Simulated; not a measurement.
# Infrared spectrum of SiO₂ from first principles

SiO₂ in the tetragonal space group P4₂/mnm, a = 4.155 Å and c = 2.662 Å. The modes were computed with LDA by linear response (a plane-wave cutoff of 420 eV and 6 × 6 × 8 k-points), at the computed lattice constants. Each line is drawn with a width of 6 cm⁻¹, chosen for the plot; the lines are those of transverse modes, and the longitudinal ones of polar modes lie higher.

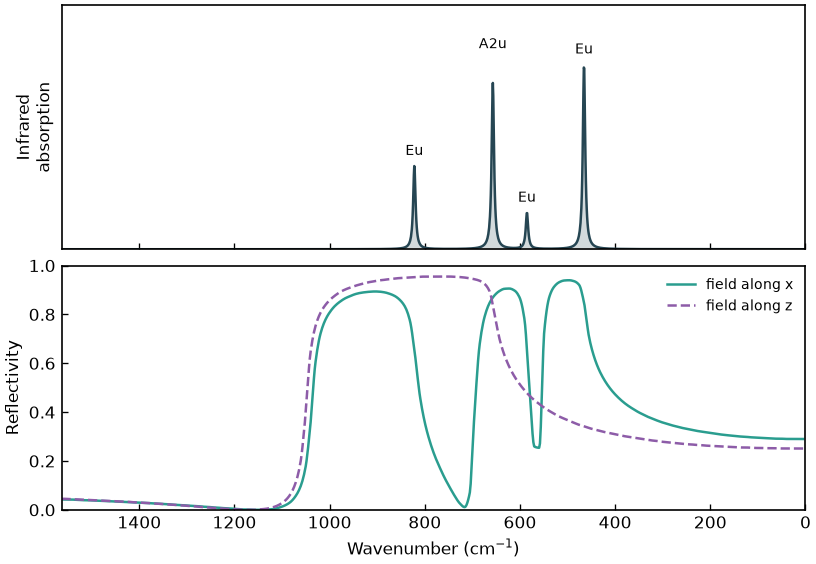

The primitive cell has six atoms, so there are 15 optical modes at the zone centre; they fall on 11 frequencies. In the infrared spectrum the Eu mode at 465.4 cm⁻¹ is the strongest. With the field along x more than 80 % of the light is reflected from about 460 to 545 cm⁻¹, from about 595 to 675 cm⁻¹ and from about 835 to 1000 cm⁻¹: reststrahlen bands. The reflectivity treats each mode as an oscillator whose damping is assumed to be 2 % of its frequency.

| frequency (cm⁻¹) | modes | symmetry | infrared (strongest = 100) |
| --- | --- | --- | --- |
| 218.2 | 1 | B1g | 0 |
| 383.4 | 1 | B1u | 0 |
| 465.4 | 2 | Eu | 100 |
| 583.2 | 2 | Eg | 0 |
| 585.3 | 2 | Eu | 20 |
| 588.6 | 1 | A2g | 0 |
| 657.0 | 1 | A2u | 90 |
| 752.8 | 1 | A1g | 0 |
| 756.8 | 1 | B1u | 0 |
| 821.9 | 2 | Eu | 45 |
| 945.9 | 1 | B2g | 0 |

Run time: 27 s on 4 threads of Intel Xeon Platinum 8375C at 2.90GHz (Ice Lake), shared host (DFPT phonons, LDA, SiO2, 6 atoms, k-mesh 6×6×8, cutoff 420 eV).
